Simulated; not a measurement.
InN$_{2}$H$_{4}$Cl: geometry relaxation (part 1 of 2)

The run: geometry relaxation of InN$_{2}$H$_{4}$Cl. Method and program: RKS PBE0-D4/def2-TZVP.

The geometry is a transition state displaced along its imaginary mode. The reaction was set up to form N2–H4 and to break In1–N2 and N3–H4 (atoms counted from 1 in the order of the input); sticks are drawn by distance alone. Figures and captions count atoms from 1; the log counts them from 0 in places.

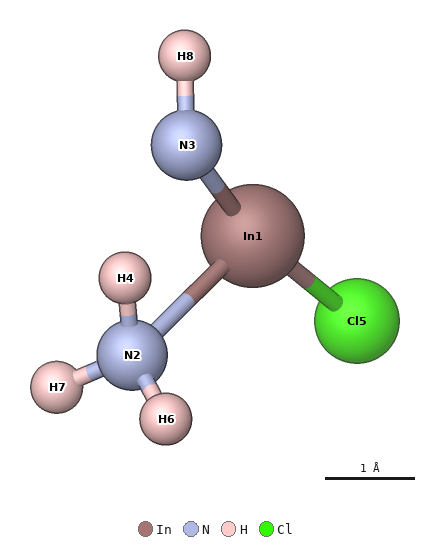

*The structure as given in the input (ball-and-stick view, seen at a tilt; atoms are numbered from 1 in the order of the input). Sticks mark near contacts.*

Bond lengths as drawn: Cl–In 2.31 Å, H–N 0.96 to 1.01 Å and In–N 1.94 to 2.30 Å.

The input:
```yaml
crystal:
  periodic: [false, false, false]
  atoms:
    - {symbol: In, position_ang: [-1.204475, 0.276668, 0.160884]}
    - {symbol: N, position_ang: [0.974034, 0.222994, -0.567902]}
    - {symbol: N, position_ang: [-0.195083, -1.010905, 1.212309]}
    - {symbol: H, position_ang: [0.922254, -0.454968, 0.107881]}
    - {symbol: Cl, position_ang: [-2.632195, 1.828925, -0.773789]}
    - {symbol: H, position_ang: [1.613955, 0.988766, -0.382741]}
    - {symbol: H, position_ang: [1.172767, -0.119275, -1.501979]}
    - {symbol: H, position_ang: [-0.651257, -1.732004, 1.745337]}
basis:
  gaussian: {orbitals: def2-TZVP}
hamiltonian: {xc: pbe0, dispersion: d4}
relax: {f_tol: 0.005, max_steps: 200}
```

Run on 4 threads of Arm Neoverse V1, 23 GiB of memory available, shared host.

Launched with:
```bash
dft run in.yaml --threads 4 --pin off --events-out ev --progress --plain --max-ram 9574MiB
```

What the program printed:
```
Functional definition: PBE0
  name "PBE0"
  cite "Adamo & Barone, J. Chem. Phys. 110, 6158 (1999) doi:10.1063/1.478522"
  cite "Perdew, Burke & Ernzerhof, Phys. Rev. Lett. 77, 3865 (1996) doi:10.1103/PhysRevLett.77.3865"
  parent pbe
  parameter a = 0.25
  parameter kappa = 0.804
  parameter beta = 0.06672455060314922
  exchange = (1 - a)*pbe_x(kappa = kappa, mu = beta*pi^2/3) + a*exact_x
  correlation = pbe_c(beta = beta)
1235 factors; their error is unknown
mean field evaluation 1: about -20717.9210 eV, gradient 9.3e1 eV
mean field evaluation 2: about -20601.1831 eV, gradient 1.9e2 eV
mean field evaluation 4: about -20734.7584 eV, gradient 2.2e1 eV
mean field evaluation 8: about -20735.6312 eV, gradient 4.3e-1 eV
mean field evaluation 16: about -20735.7135 eV, gradient 3.2e-4 eV
mean field -20735.71347529 eV, -762.0234150454 hartree, gradient 2.3e-5 eV, S^2 0.000000; 0 other end points of the search recorded, 0 dependent functions left out
the calculation of the forces begins
reference -20735.71351810 eV, -762.0234166188 hartree; 28, 28 occupied and 145, 145 virtual orbitals, 1235 factors
relax step   1: F+E_penalty+E_count = -20735.84864955 eV  Δ(F+E_penalty+E_count) = +0.000e0 eV  max|allowed force component| = 3.993e0 eV/Å  Δτ_max = 0.0000 Å  (31 SCF iters, accepted)
these checks for a lower state are left out or cut short: starts, cluster_reference, orbital_swaps, neighbouring_geometries, increment
1235 factors; their error is unknown
mean field -20736.09881014 eV, -762.0375758402 hartree, gradient 2.1e-5 eV, S^2 0.000000; 0 other end points of the search recorded, 0 dependent functions left out
the calculation of the forces begins
reference -20736.09885280 eV, -762.0375774079 hartree; 28, 28 occupied and 145, 145 virtual orbitals, 1235 factors
relax step   2: F+E_penalty+E_count = -20736.23348332 eV  Δ(F+E_penalty+E_count) = -3.848e-1 eV  max|allowed force component| = 6.970e-1 eV/Å  Δτ_max = 0.1949 Å  (33 SCF iters, accepted)
these checks for a lower state are left out or cut short: starts, cluster_reference, orbital_swaps, neighbouring_geometries, increment
1235 factors; their error is unknown
mean field evaluation 32: about -20736.1762 eV, gradient 1.3e-5 eV
mean field -20736.17621958 eV, -762.0404205847 hartree, gradient 1.3e-5 eV, S^2 0.000000; 0 other end points of the search recorded, 0 dependent functions left out
the calculation of the forces begins
reference -20736.17626216 eV, -762.0404221494 hartree; 28, 28 occupied and 145, 145 virtual orbitals, 1235 factors
relax step   3: F+E_penalty+E_count = -20736.31349700 eV  Δ(F+E_penalty+E_count) = -8.001e-2 eV  max|allowed force component| = 4.053e-1 eV/Å  Δτ_max = 0.1653 Å  (34 SCF iters, accepted)
these checks for a lower state are left out or cut short: starts, cluster_reference, orbital_swaps, neighbouring_geometries, increment
1235 factors; their error is unknown
mean field -20736.21434581 eV, -762.0418216976 hartree, gradient 9.4e-6 eV, S^2 0.000000; 0 other end points of the search recorded, 0 dependent functions left out
the calculation of the forces begins
reference -20736.21438889 eV, -762.0418232808 hartree; 28, 28 occupied and 145, 145 virtual orbitals, 1235 factors
relax step   4: F+E_penalty+E_count = -20736.35013236 eV  Δ(F+E_penalty+E_count) = -3.664e-2 eV  max|allowed force component| = 3.092e-1 eV/Å  Δτ_max = 0.1577 Å  (33 SCF iters, accepted)
these checks for a lower state are left out or cut short: starts, cluster_reference, orbital_swaps, neighbouring_geometries, increment
1235 factors; their error is unknown
mean field -20736.22551843 eV, -762.0422322840 hartree, gradient 1.2e-5 eV, S^2 0.000000; 0 other end points of the search recorded, 0 dependent functions left out
the calculation of the forces begins
reference -20736.22556143 eV, -762.0422338639 hartree; 28, 28 occupied and 145, 145 virtual orbitals, 1235 factors
relax step   5: F+E_penalty+E_count = -20736.36191494 eV  Δ(F+E_penalty+E_count) = -1.178e-2 eV  max|allowed force component| = 2.355e-1 eV/Å  Δτ_max = 0.0342 Å  (35 SCF iters, accepted)
these checks for a lower state are left out or cut short: starts, cluster_reference, orbital_swaps, neighbouring_geometries, increment
1235 factors; their error is unknown
mean field -20736.24259442 eV, -762.0428598150 hartree, gradient 1.2e-5 eV, S^2 0.000000; 0 other end points of the search recorded, 0 dependent functions left out
the calculation of the forces begins
reference -20736.24263703 eV, -762.0428613807 hartree; 28, 28 occupied and 145, 145 virtual orbitals, 1235 factors
relax step   6: F+E_penalty+E_count = -20736.38095496 eV  Δ(F+E_penalty+E_count) = -1.904e-2 eV  max|allowed force component| = 2.526e-1 eV/Å  Δτ_max = 0.1725 Å  (33 SCF iters, accepted)
these checks for a lower state are left out or cut short: starts, cluster_reference, orbital_swaps, neighbouring_geometries, increment
1235 factors; their error is unknown
mean field -20736.24556780 eV, -762.0429690847 hartree, gradient 1.1e-5 eV, S^2 0.000000; 0 other end points of the search recorded, 0 dependent functions left out
the calculation of the forces begins
reference -20736.24561049 eV, -762.0429706535 hartree; 28, 28 occupied and 145, 145 virtual orbitals, 1235 factors
relax step   7: F+E_penalty+E_count = -20736.38398658 eV  Δ(F+E_penalty+E_count) = -3.032e-3 eV  max|allowed force component| = 1.932e-1 eV/Å  Δτ_max = 0.0514 Å  (34 SCF iters, accepted)
these checks for a lower state are left out or cut short: starts, cluster_reference, orbital_swaps, neighbouring_geometries, increment
1235 factors; their error is unknown
mean field evaluation 64: about -20736.2489 eV, gradient 3.3e-1 eV
mean field -20736.24900506 eV, -762.0430954017 hartree, gradient 2.2e-5 eV, S^2 0.000000; 0 other end points of the search recorded, 0 dependent functions left out
the calculation of the forces begins
reference -20736.24904779 eV, -762.0430969717 hartree; 28, 28 occupied and 145, 145 virtual orbitals, 1235 factors
relax step   8: F+E_penalty+E_count = -20736.38754971 eV  Δ(F+E_penalty+E_count) = -3.563e-3 eV  max|allowed force component| = 1.083e-1 eV/Å  Δτ_max = 0.0250 Å  (34 SCF iters, accepted)
these checks for a lower state are left out or cut short: starts, cluster_reference, orbital_swaps, neighbouring_geometries, increment
1235 factors; their error is unknown
mean field -20736.25025772 eV, -762.0431414359 hartree, gradient 1.8e-5 eV, S^2 0.000000; 0 other end points of the search recorded, 0 dependent functions left out
the calculation of the forces begins
reference -20736.25030053 eV, -762.0431430092 hartree; 28, 28 occupied and 145, 145 virtual orbitals, 1235 factors
relax step   9: F+E_penalty+E_count = -20736.38884141 eV  Δ(F+E_penalty+E_count) = -1.292e-3 eV  max|allowed force component| = 6.559e-2 eV/Å  Δτ_max = 0.0348 Å  (34 SCF iters, accepted)
these checks for a lower state are left out or cut short: starts, cluster_reference, orbital_swaps, neighbouring_geometries, increment
1235 factors; their error is unknown
mean field -20736.25066834 eV, -762.0431565260 hartree, gradient 1.9e-5 eV, S^2 0.000000; 0 other end points of the search recorded, 0 dependent functions left out
the calculation of the forces begins
reference -20736.25071121 eV, -762.0431581015 hartree; 28, 28 occupied and 145, 145 virtual orbitals, 1235 factors
relax step  10: F+E_penalty+E_count = -20736.38931875 eV  Δ(F+E_penalty+E_count) = -4.773e-4 eV  max|allowed force component| = 5.521e-2 eV/Å  Δτ_max = 0.0184 Å  (34 SCF iters, accepted)
these checks for a lower state are left out or cut short: starts, cluster_reference, orbital_swaps, neighbouring_geometries, increment
1235 factors; their error is unknown
mean field -20736.25081143 eV, -762.0431617843 hartree, gradient 2.6e-5 eV, S^2 0.000000; 0 other end points of the search recorded, 0 dependent functions left out
the calculation of the forces begins
reference -20736.25085432 eV, -762.0431633606 hartree; 28, 28 occupied and 145, 145 virtual orbitals, 1235 factors
relax step  11: F+E_penalty+E_count = -20736.38951331 eV  Δ(F+E_penalty+E_count) = -1.946e-4 eV  max|allowed force component| = 4.120e-2 eV/Å  Δτ_max = 0.0095 Å  (36 SCF iters, accepted)
these checks for a lower state are left out or cut short: starts, cluster_reference, orbital_swaps, neighbouring_geometries, increment
1235 factors; their error is unknown
mean field evaluation 96: about -20736.2509 eV, gradient 2.1e-5 eV
mean field -20736.25090387 eV, -762.0431651814 hartree, gradient 2.1e-5 eV, S^2 0.000000; 0 other end points of the search recorded, 0 dependent functions left out
the calculation of the forces begins
reference -20736.25094676 eV, -762.0431667576 hartree; 28, 28 occupied and 145, 145 virtual orbitals, 1235 factors
relax step  12: F+E_penalty+E_count = -20736.38958476 eV  Δ(F+E_penalty+E_count) = -7.145e-5 eV  max|allowed force component| = 2.985e-3 eV/Å  Δτ_max = 0.0064 Å  (35 SCF iters, accepted)
```

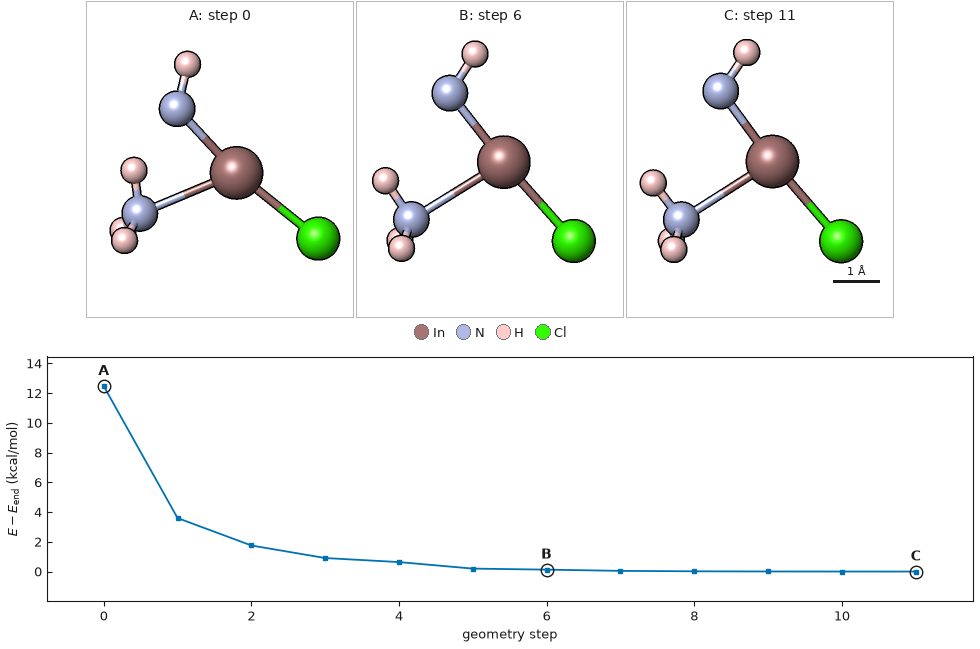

*Frames of the relaxation (ball-and-stick view, seen on its broad side) above the curves, on which the letters mark them (the first geometry is step 0 here and step 1 in the log).*

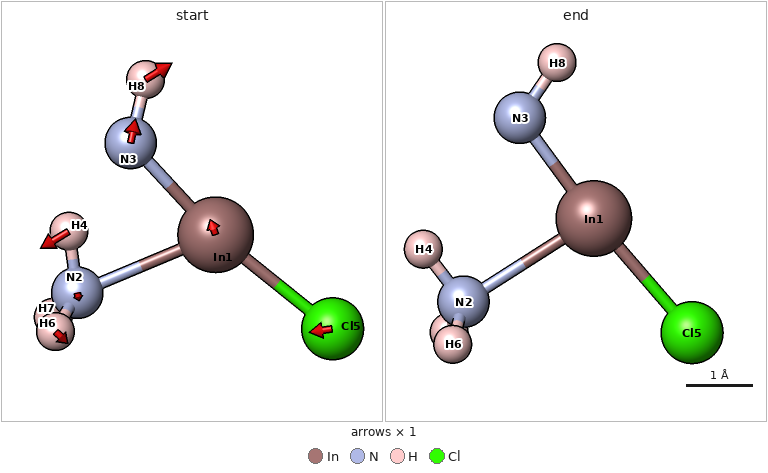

*Before (left) and after (right) the relaxation, at one scale (ball-and-stick view, seen on its broad side). The red arrows give the displacements, at true length.*

The atom that moves furthest after the best rigid fit is H4 (0.53 Å). Largest moves by element: H 0.53 Å, N 0.40 Å, Cl 0.38 Å, In 0.27 Å. Among the contacts that change: In1–N2 2.298 → 2.370 Å, N2–H4 0.959 → 1.018 Å, In1–N3 1.945 → 1.926 Å, N3–H8 1.006 → 1.023 Å. Among the angles that change: N2–In1–Cl5 118.3° → 97.9°, In1–N2–H4 75.0° → 94.6°, N2–In1–N3 70.4° → 86.5°. The energy falls by 12.5 kcal/mol in 11 geometry steps. The largest force component goes from 4 to 0.003 eV/Å. (Atoms are counted from 1 in the order of the input.)

Cost: the PBE0-D4/def2-TZVP run behind this (8 atoms in its input) took 33 s on 4 threads of Arm Neoverse V1. The machine was shared, so the time is rough. The program was a development build.
